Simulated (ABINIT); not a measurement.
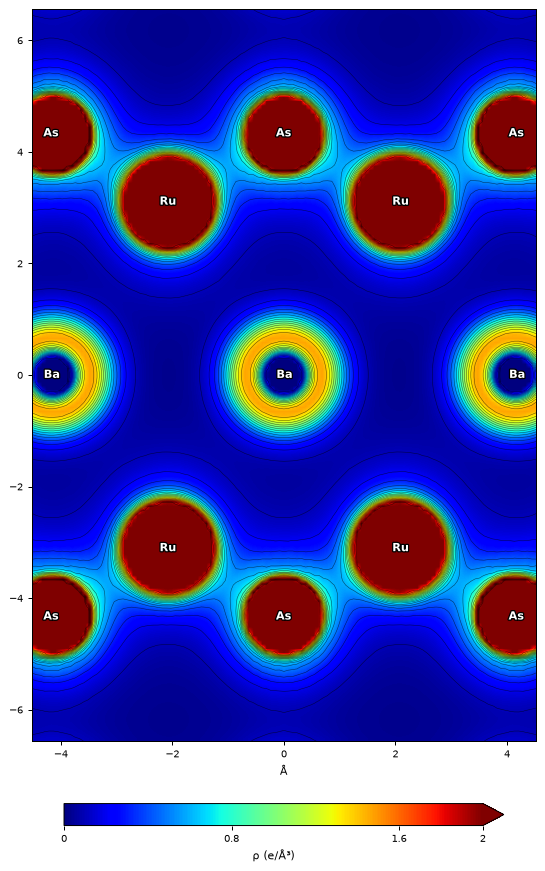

Figure 1: BaAs$_{2}$Ru$_{2}$. Valence pseudo-density on the (100) plane of the conventional cell.

Space group I4/mmm; a structure from a database of computed crystals, not necessarily the ambient phase; not relaxed (largest force 0.4 eV/Å).

Computed with ABINIT 10.8.3, ABINIT Kohn-Sham DFT of a periodic cell, PBE, JTH PAW PBE v2.0.

```
CELL_PARAMETERS angstrom
4.17121 0.00000 0.00000
0.00000 4.17121 0.00000
0.00000 0.00000 12.42492
ATOMIC_POSITIONS crystal
Ba 0.00000 0.00000 0.00000
Ba 0.50000 0.50000 0.50000
Ru 0.50000 0.00000 0.25000
Ru 0.00000 0.50000 0.75000
Ru 0.00000 0.50000 0.25000
Ru 0.50000 0.00000 0.75000
As 0.00000 0.00000 0.34863
As 0.50000 0.50000 0.84863
As 0.00000 0.00000 0.65137
As 0.50000 0.50000 0.15137
```

Interpret the plot.

The section cuts through Ba, Ru and As sites. As–Ru (2.42 Å): ρ is about 0.59 e/Å³ halfway. Between the atoms the lowest density in this plane is 0.03 e/Å³.

The PBE single point behind this (5 atoms in its input) took 2.3 min of wall time on one thread of Arm Neoverse V2. Command: `abinit run.abi > log 2>&1`. The host was shared with other jobs, which can slow a run.
